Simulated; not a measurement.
**Run report: Ca$_{3}$Eu, geometry relaxation (part 1 of 2)**

System: Ca$_{3}$Eu (P6₃/mmc, 8 atoms in the cell).
Method: DFT PBEsol, scalar-relativistic, plane waves, PAW, spin-polarised.

The structure derives from a Materials Project entry. Figures and captions count atoms from 1; the log counts them from 0 in places.

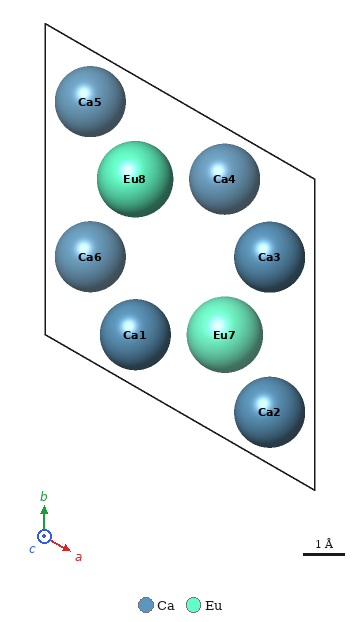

Fig. 1: The structure as given in the input (spheres-only view of the cell of the calculation, along the c axis; atoms are numbered from 1 in the order of the input). An atom can appear more than once, as a periodic image.

**Results in brief**

- outcome: converged
- space group (tolerance 0.01 Å): P6₃/mmc (194)
- electrons treated: 94
- free energy: −28091.0405 eV
- Fermi energy: 6.233 eV
- gap on the k-point mesh: none (metallic)
- net moment of the cell: 15.27 μB
- integrated absolute moment: 15.53 μB
- pressure: −0.01 GPa
- final volume: 324.94 Å³
- largest force (length of the vector) at the end: 0.002 eV/Å
- final cell: a = 7.680 Å, b = 7.680 Å, c = 6.362 Å, α = 90.00°, β = 90.00°, γ = 120.00°
- hardware: 8 threads of Arm Neoverse V2, 24 GiB of memory available, shared host
- wall time: 43 s (CPU time 5.1 min)
- peak memory: 1.7 GiB

**Remarks**

The electronic state found may not be the lowest one.

**Input file**
```yaml
crystal:
  lattice:
    - [7.6795681985, 0.0, 0.0]
    - [-3.8397840993, 6.65070115, 0.0]
    - [0.0, 0.0, 6.362173803]
  atoms:
    - { symbol: Ca, position: [0.3342730653, 0.1671365327, 0.75] }
    - { symbol: Ca, position: [0.8328634673, 0.1671365327, 0.75] }
    - { symbol: Ca, position: [0.8328634673, 0.6657269347, 0.75] }
    - { symbol: Ca, position: [0.6657269347, 0.8328634673, 0.25] }
    - { symbol: Ca, position: [0.1671365327, 0.8328634673, 0.25] }
    - { symbol: Ca, position: [0.1671365327, 0.3342730653, 0.25] }
    - { symbol: Eu, position: [0.6666666667, 0.3333333333, 0.25], spin: 7.74 }
    - { symbol: Eu, position: [0.3333333333, 0.6666666667, 0.75], spin: 7.74 }
basis:
  ecutwfc: 420
kpoints:
  mp_grid: { grid: [6, 6, 6] }
hamiltonian:
  xc: pbesol
scf:
  occupations: { method: gaussian, width: 0.05 }
  lower_state_search: "off"
output:
  forces: true
  stress: true
  eigenvalues: true
  populations: true
  hubbard: { sites: [{ species: Eu, l: f }] }
  write_density: true
  write_potential: true
  elf: true
  volumetric_format: npy
magnetization:
  spin_polarized: true
relax:
  adjacent_minimum: "off"
  f_tol: 0.005
  max_steps: 80
  cell: { stress_tol: 0.05 }
```

Launched with:
```bash
dft run input.yaml --threads 8 --pin off --max-ram 14336MiB --backend cpu --events-out ev --progress --plain --runs-dir out
```

**Output**
```
Eu: projections on atomic orbitals take those of the free atom [Kr 4d10] 4f7 5s2 5p6 5d0 6s2, of charge +0.00 (hamiltonian.pseudopotentials.projection_atoms); the dataset's partial waves leave at most 1.0e-3 of an orbital's norm unspanned inside its sphere
Engine: dft, aarch64-unknown-linux-gnu
Pseudopotentials: kind: paw
Pseudopotential: Ca, paw, valence charge 10, recommended cutoff 420 eV (normal), Ca.paw
Pseudopotential: Eu, paw, valence charge 17, recommended cutoff 420 eV (normal), Eu.paw
Functional definition: PBEsol
  exchange = pbesol_x
  correlation = pbesol_c
Crystal: 8 atoms, lattice volume = 324.945 Å³
Basis set: ecut = 420 eV, 6363 PW (Γ), exchange–correlation on 108×108×90 points (8 copies of the dense FFT grid, shifted against one another)
Bands: 66, of which v1, the nominal top of the filled ones, is band 47 counted from 1 (46 counted from 0)
Symmetry: 24 space group operations
Space group: P63/mmc (ITA 194), of the structure as read, at distance tolerance 6.9e-5 Å
Magnetic group: BNS 194.263 (UNI 1493), of the structure as read, at distance tolerance 6.9e-5 Å
k-points: 28 of 216
Non-local potential: Ca, projectors of the file, l = 0: 3, l = 1: 2, l = 2: 2
Non-local potential: Eu, projectors of the file, l = 0: 3, l = 1: 2, l = 2: 2, l = 3: 3
PAW form: soft (Blöchl's): semilocal exchange-correlation on the pseudo side does not see the compensation charge
PAW frozen core: Ca, regenerated for the run's functional, and the local potential with it (the file was generated under x = pbe(κ = 0.804, μ = 0.2195149727645171), c = pbe(β = 0.06672455060314922))
PAW frozen core: Eu, regenerated for the run's functional, and the local potential with it (the file was generated under x = pbe(κ = 0.804, μ = 0.2195149727645171), c = pbe(β = 0.06672455060314922))
PAW one-centre angular grid: Ca, 110 points (default); XC on 64 Gauss nodes
PAW one-centre angular grid: Eu, 590 points (default); XC on 64 Gauss nodes
Initial density: superposition of atomic densities (chi_scale 0.1, normalization cell)
Starting moments: Σ|m| = 15.48 μB on 2 of 8 sites
Initial wavefunctions: pseudopotential atomic-orbital guess
Functional: x = pbesol(κ = 0.804, μ = 0.12345679012345678), c = pbesol(β = 0.046)
SCF iter   1: F=—  HF=-28087.900128 eV  |F-HF|=—  |Δ(HF+E_count)|=         —  Δρ=1.52e-1 (↑1.52e-1 ↓1.11e-1)  dr2=8.30e0  dr2_m=5.11e1  M=16.921 μB ∫|m|=17.005 μB  β_m=1.00  ethr=3.10e-3  ⟨swp⟩=10.6  Hψ=18073  notcnv=0
preconditioner: auto → Kerker (q_TF=auto, 2.219 Å⁻¹)  [metal: Δε(μ)=0.005 eV  Ē_g=2.802 eV  σ=0.050 eV  W_gap=0.06  n_scr=70 (ndim 8)  ℏωp=11.3 eV  f_vac=0.000  D(μ)=9.56/eV (n_scr^D=70)]
spin=Collinear: Kerker preconditioning applied to the charge; magnetization (m = ρ↑ − ρ↓) channel mixes plain (no charge-response kernel on spin).
SCF iter   2: F=—  HF=-28074.824456 eV  |F-HF|=—  |Δ(HF+E_count)|=    1.31e1  Δρ=2.51e-2 (↑2.51e-2 ↓1.20e-2)  dr2=1.21e0  dr2_m=9.42e-1  M=15.998 μB ∫|m|=16.157 μB  β_m=1.00  ethr=3.10e-3  ⟨swp⟩=3.8  Hψ=9280  notcnv=0  defer=351
SCF iter   3: F=—  HF=-28081.671614 eV  |F-HF|=—  |Δ(HF+E_count)|=    6.85e0  Δρ=4.27e-3 (↑4.27e-3 ↓3.16e-3)  dr2=1.36e-1  dr2_m=1.59e-2  M=15.447 μB ∫|m|=15.664 μB  β_m=0.30  ethr=1.29e-3  ⟨swp⟩=4.0  Hψ=7638  notcnv=0  defer=344
SCF iter   4: F=—  HF=-28086.068429 eV  |F-HF|=—  |Δ(HF+E_count)|=    4.40e0  Δρ=3.39e-3 (↑2.27e-3 ↓3.39e-3)  dr2=3.84e-2  dr2_m=1.81e-2  M=15.351 μB ∫|m|=15.595 μB  β_m=0.30  ethr=1.44e-4  ⟨swp⟩=4.1  Hψ=7863  notcnv=0  defer=333
SCF iter   5: F=—  HF=-28088.835132 eV  |F-HF|=—  |Δ(HF+E_count)|=    2.77e0  Δρ=1.57e-2 (↑1.57e-2 ↓3.08e-3)  dr2=6.94e-1  dr2_m=2.38e-1  M=15.221 μB ∫|m|=15.418 μB  β_m=0.30  ethr=4.08e-5  ⟨swp⟩=4.1  Hψ=8386  notcnv=0  defer=338
SCF iter   6: F=—  HF=-28090.204957 eV  |F-HF|=—  |Δ(HF+E_count)|=    1.37e0  Δρ=1.13e-2 (↑1.13e-2 ↓3.68e-3)  dr2=6.08e-1  dr2_m=6.53e-2  M=15.376 μB ∫|m|=15.627 μB  β_m=1.00  ethr=4.08e-5  ⟨swp⟩=4.7  Hψ=9302  notcnv=0  defer=336
SCF iter   7: F=—  HF=-28090.679467 eV  |F-HF|=—  |Δ(HF+E_count)|=   4.75e-1  Δρ=4.20e-3 (↑4.20e-3 ↓1.55e-3)  dr2=8.26e-2  dr2_m=8.82e-3  M=15.257 μB ∫|m|=15.515 μB  β_m=1.00  ethr=4.08e-5  ⟨swp⟩=3.5  Hψ=7728  notcnv=0  defer=334
SCF iter   8: F=—  HF=-28090.888372 eV  |F-HF|=—  |Δ(HF+E_count)|=   2.09e-1  Δρ=7.52e-4 (↑6.08e-4 ↓7.52e-4)  dr2=1.52e-3  dr2_m=8.14e-4  M=15.237 μB ∫|m|=15.487 μB  β_m=0.30  ethr=4.08e-5  ⟨swp⟩=2.5  Hψ=7008  notcnv=0  defer=342
Mixer restart at iter 8: flushing history
spin-set hold released at iteration 8 (site moments contracting): the magnetisation degrees of freedom join the quasi-Newton model from the next iteration; the mixer history was flushed
SCF iter   9: F=—  HF=-28090.964113 eV  |F-HF|=—  |Δ(HF+E_count)|=   7.57e-2  Δρ=6.93e-4 (↑6.31e-4 ↓6.93e-4)  dr2=2.53e-4  dr2_m=1.26e-3  M=15.239 μB ∫|m|=15.487 μB  β_m=0.58  ethr=1.62e-6  ⟨swp⟩=2.0  Hψ=6013  notcnv=0  defer=342
SCF iter  10: F=—  HF=-28091.043191 eV  |F-HF|=—  |Δ(HF+E_count)|=   7.91e-2  Δρ=2.61e-3 (↑2.61e-3 ↓3.81e-4)  dr2=2.74e-2  dr2_m=4.05e-3  M=15.275 μB ∫|m|=15.532 μB  β_m=0.41  ethr=2.69e-7  ⟨swp⟩=3.4  Hψ=8718  notcnv=0  defer=342
SCF iter  11: F=—  HF=-28091.040493 eV  |F-HF|=—  |Δ(HF+E_count)|=   2.70e-3  Δρ=4.69e-4 (↑4.69e-4 ↓3.00e-4)  dr2=1.32e-4  dr2_m=4.36e-4  M=15.257 μB ∫|m|=15.507 μB  β_m=0.68  ethr=2.69e-7  ⟨swp⟩=3.4  Hψ=7392  notcnv=0  defer=341
SCF iter  12: F=—  HF=-28091.040655 eV  |F-HF|=—  |Δ(HF+E_count)|=   1.62e-4  Δρ=3.64e-4 (↑3.64e-4 ↓1.06e-4)  dr2=2.46e-4  dr2_m=1.60e-4  M=15.261 μB ∫|m|=15.512 μB  β_m=0.84  ethr=1.41e-7  ⟨swp⟩=2.0  Hψ=4944  notcnv=0  defer=341
SCF iter  13: F=—  HF=-28091.040664 eV  |F-HF|=—  |Δ(HF+E_count)|=   9.73e-6  Δρ=2.58e-5 (↑2.58e-5 ↓9.27e-6)  dr2=2.82e-6  dr2_m=5.81e-7  M=15.265 μB ∫|m|=15.520 μB  β_m=0.85  ethr=1.41e-7  ⟨swp⟩=2.0  Hψ=4695  notcnv=0  defer=341
SCF iter  14: F=—  HF=-28091.040527 eV  |F-HF|=—  |Δ(HF+E_count)|=   1.37e-4  Δρ=9.29e-6 (↑9.29e-6 ↓5.17e-6)  dr2=2.75e-7  dr2_m=1.15e-7  M=15.266 μB ∫|m|=15.521 μB  β_m=0.92  ethr=3.00e-9  ⟨swp⟩=2.3  Hψ=4460  notcnv=0  defer=341
iter 15 did not close the SCF: its close was put off until two iterations running show no level that it waits for move by more than its bar (scf_convergence_deferred on its scf_iter line)
SCF iter  15: F=-28091.040528 eV  HF=-28091.040528 eV  |F-HF|=3.58e-8  |Δ(HF+E_count)|=   7.63e-7  Δρ=2.54e-6 (↑2.54e-6 ↓1.62e-6)  dr2=1.73e-8  dr2_m=1.05e-8  M=15.266 μB ∫|m|=15.523 μB  β_m=0.96  ethr=1.06e-10  ⟨swp⟩=32.6  Hψ=36676  notcnv=0
iter 16 did not close the SCF: its close was put off until two iterations running show no level that it waits for move by more than its bar (scf_convergence_deferred on its scf_iter line)
SCF iter  16: F=-28091.040528 eV  HF=-28091.040528 eV  |F-HF|=2.04e-8  |Δ(HF+E_count)|=   8.76e-8  Δρ=2.92e-6 (↑2.92e-6 ↓5.80e-7)  dr2=3.00e-8  dr2_m=6.82e-9  M=15.266 μB ∫|m|=15.523 μB  β_m=0.98  ethr=1.84e-11  ⟨swp⟩=9.2  Hψ=22062  notcnv=0
SCF iter  17: F=-28091.040528 eV  HF=-28091.040528 eV  |F-HF|=6.18e-11  |Δ(HF+E_count)|=   1.12e-8  Δρ=2.96e-7 (↑2.96e-7 ↓1.26e-7)  dr2=3.80e-10  dr2_m=8.39e-11  M=15.266 μB ∫|m|=15.523 μB  ethr=1.84e-11  ⟨swp⟩=7.3  Hψ=20500  notcnv=0
SCF 1 converged in 17 iterations: F = -28091.040528 eV  dr2 = 3.80e-10
  greatest PAW one-centre occupation: 1.001 electrons in one spin orbital (limit 2), on the Eu atom at site 7 (counted from 0), in its partial waves of l = 0
relax step   1: F+E_penalty+E_count = -28091.04052820 eV  Δ(F+E_penalty+E_count) = +0.000e0 eV  max|allowed force component| = 2.254e-3 eV/Å  Δτ_max = 0.0000 Å  P = -0.011 GPa  Ω = 324.945 Å³  (17 SCF iters, dr2 threshold 1.00e-7 eV, accepted)
Initial density: handed on by an earlier stage of this run
Starting moments: Σ|m| = 15.48 μB on 2 of 8 sites; this step starts from the density that it was given
Initial wavefunctions: pseudopotential atomic-orbital guess (no wavefunctions were taken with the density)
iter 1 solved again at ethr=9.26e-6 eV; its pass at ethr=3.10e-3 eV (dr2=8.70e-3 eV) is discarded
SCF iter   1: F=—  HF=-28091.040603 eV  |F-HF|=—  |Δ(HF+E_count)|=         —  Δρ=3.38e-6 (↑3.38e-6 ↓1.60e-6)  dr2=5.74e-8  dr2_m=6.86e-9  M=15.266 μB ∫|m|=15.523 μB  β_m=0.30  ethr=9.26e-6  ⟨swp⟩=3.9  Hψ=30004  notcnv=0
eigensolver tolerance schedule: the retry pair's looser diagonalisation over-reported the residual by 151597.44 of it (diagonalisation noise at an unbounded share of the residual, at the tolerance the schedule requests for it); recorded, not acted on — ethr = c·dr2/N_el stays at c = 1.0e-1
preconditioner: auto → Kerker (q_TF=auto, 2.219 Å⁻¹)  [metal: Δε(μ)=0.002 eV  Ē_g=2.497 eV  σ=0.050 eV  W_gap=0.02  n_scr=70 (ndim 8)  ℏωp=11.3 eV  f_vac=0.000  D(μ)=7.11/eV (n_scr^D=46)]
spin=Collinear: Kerker preconditioning applied to the charge; magnetization (m = ρ↑ − ρ↓) channel mixes plain (no charge-response kernel on spin).
SCF iter   2: F=—  HF=-28091.040528 eV  |F-HF|=—  |Δ(HF+E_count)|=   7.48e-5  Δρ=3.99e-6 (↑3.99e-6 ↓4.61e-7)  dr2=6.09e-8  dr2_m=1.04e-8  M=15.266 μB ∫|m|=15.523 μB  β_m=0.30  ethr=6.11e-11  ⟨swp⟩=5.2  Hψ=12491  notcnv=0
SCF iter   3: F=—  HF=-28091.040528 eV  |F-HF|=—  |Δ(HF+E_count)|=   6.99e-9  Δρ=7.42e-7 (↑7.42e-7 ↓3.97e-7)  dr2=2.04e-9  dr2_m=4.11e-10  M=15.266 μB ∫|m|=15.523 μB  β_m=0.28  ethr=6.11e-11  ⟨swp⟩=1.5  Hψ=4092  notcnv=0
SCF iter   4: F=—  HF=-28091.040528 eV  |F-HF|=—  |Δ(HF+E_count)|=  2.58e-10  Δρ=6.06e-7 (↑6.06e-7 ↓3.18e-7)  dr2=1.47e-9  dr2_m=2.66e-10  M=15.266 μB ∫|m|=15.523 μB  β_m=0.64  ethr=2.17e-12  ⟨swp⟩=1.5  Hψ=3937  notcnv=0
SCF iter   5: F=—  HF=-28091.040528 eV  |F-HF|=—  |Δ(HF+E_count)|=  6.26e-10  Δρ=3.03e-7 (↑3.03e-7 ↓9.92e-8)  dr2=3.36e-10  dr2_m=6.09e-11  M=15.266 μB ∫|m|=15.523 μB  β_m=0.66  ethr=1.56e-12  ⟨swp⟩=2.0  Hψ=6003  notcnv=0
SCF iter   6: F=-28091.040528 eV  HF=-28091.040528 eV  |F-HF|=2.18e-11  |Δ(HF+E_count)|=  5.09e-11  Δρ=1.13e-7 (↑1.13e-7 ↓5.19e-8)  dr2=6.35e-11  dr2_m=1.02e-11  M=15.266 μB ∫|m|=15.523 μB  ethr=1.00e-12  ⟨swp⟩=10.4  Hψ=19546  notcnv=0
SCF 2 converged in 6 iterations: F = -28091.040528 eV  dr2 = 6.35e-11
relax step   2: F+E_penalty+E_count = -28091.04052820 eV  Δ(F+E_penalty+E_count) = -4.038e-10 eV  max|allowed force component| = 2.253e-3 eV/Å  Δτ_max = 0.0000 Å  P = -0.011 GPa  Ω = 324.945 Å³  stress off target by 1.44e-2 GPa  SCF on the basis re-selected at this cell (its energy is not comparable with the rows above)  (6 SCF iters)
```

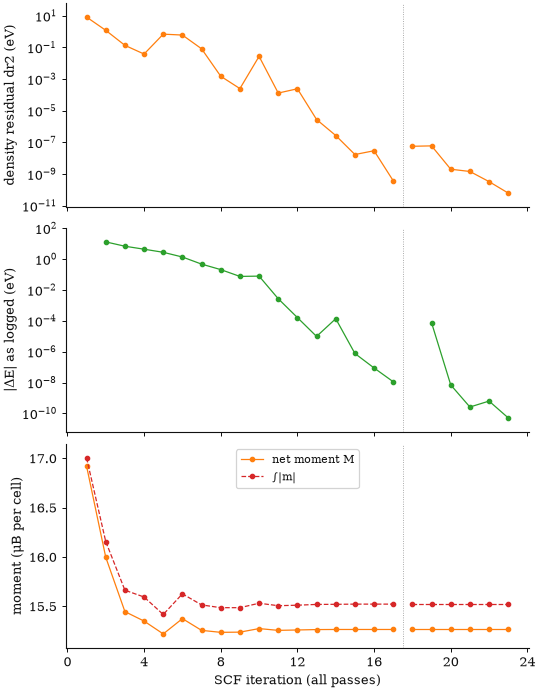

Fig. 2: Convergence of the self-consistent field: density residual dr2, size of the energy change and magnetic moment against the SCF iteration. The dotted lines part the SCF passes of the relaxation: geometry steps, rejected trials and re-solves on a re-selected basis. The passes take 17 and 6 iterations. The net moment goes from 16.9 to 15.3 μB per cell.

```
basis re-selected at this cell: Δ(F+E_penalty+E_count) = -4.038e-10 eV, ΔP = -0.000 GPa vs the last step (what re-selecting the basis moved, of the pressure what is left beyond the Pulay correction that the steps carried, after the strain that the cell walked since its last selection, with what the two solves' SCF thresholds leave and, on support functions, any second-order correction that the steps lacked; it is no measure of the basis error at this ecutwfc). This SCF's stress stands 1.44e-2 GPa from its target on what of the cell is left free (relax.cell.stress_tol is 5.00e-2 GPa) and its largest allowed force component is 2.25e-3 eV/Å (relax.f_tol is 5.00e-3 eV/Å): within both
SCF converged after 6 iterations
Magnetization: 15.2661 μB (54.6330 up, 39.3670 down)
Absolute magnetization: 15.5276 μB (∫|ρ↑−ρ↓|, with the PAW one-centre terms)
Spin contamination: 0.1059 ħ² per cell (⟨S²⟩ above its minimum at these occupations)
Per-site moments (μB) at R_I (Å): [(0.06514376540562229, 1.5794455855520326), (0.06514376540562172, 1.5794455855520326), (0.06514376540561502, 1.5794455855520326), (0.06514376540562165, 1.5794455855520324), (0.06514376540562133, 1.5794455855520322), (0.06514376540561657, 1.5794455855520322), (7.039891858259585, 1.5839130390583749), (7.039891858259588, 1.5839130390583753)]
Free energy (F): -28091.040528 eV
Harris-Foulkes:  -28091.040528 eV  (|F-HF|=2.18e-11)
Internal energy: -28091.031640 eV  (E = F + TS)
E sigma→0 (E₀):  -28091.036084 eV
Entropy (-TS):   -0.008888 eV (-1.111 meV/atom)
Fermi energy:    6.233250 eV
```
